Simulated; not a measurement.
# Relaxation around an O vacancy in SnO₂

An O vacancy in SnO₂, a crystal with space group P4₂/mnm: charge state +1, in a supercell of 53 atoms whose total spin moment was set to 1 μB. The atoms were relaxed with r²SCAN.

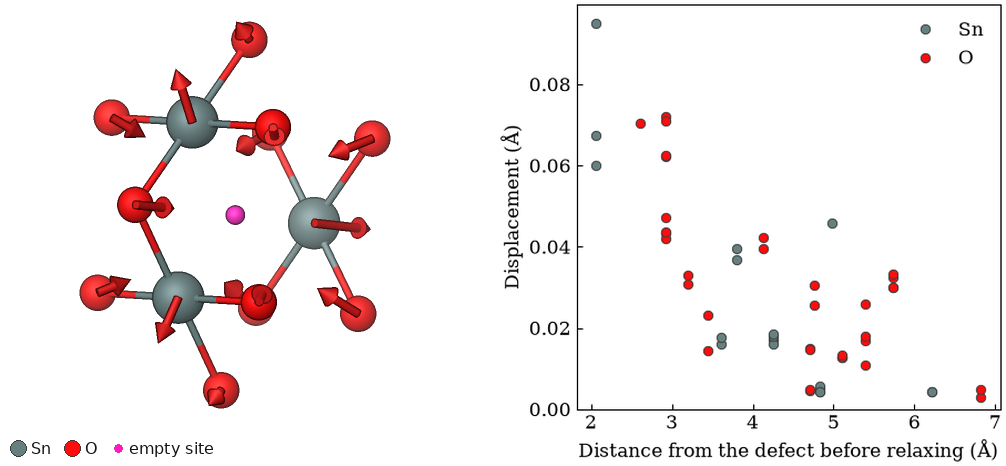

Left: the surroundings of the defect before relaxing, with arrows 16 times as long as the displacements. Right: how far each atom moves.

The nearest neighbours of the empty site are three Sn. Their distance from it grows from 2.06 to 2.14 Å on average. The largest displacement is 0.09 Å; beyond 3.4 Å, half the shortest distance between a defect and its periodic image, no atom moves by more than 0.05 Å.

The run (relaxation of atoms, r2SCAN, spin-polarised, Sn18O35, 53 atoms, charge +1, k-mesh 1×1×1, cutoff 500 eV) took 2.6 min on 4 threads of Arm Neoverse V2, shared host.
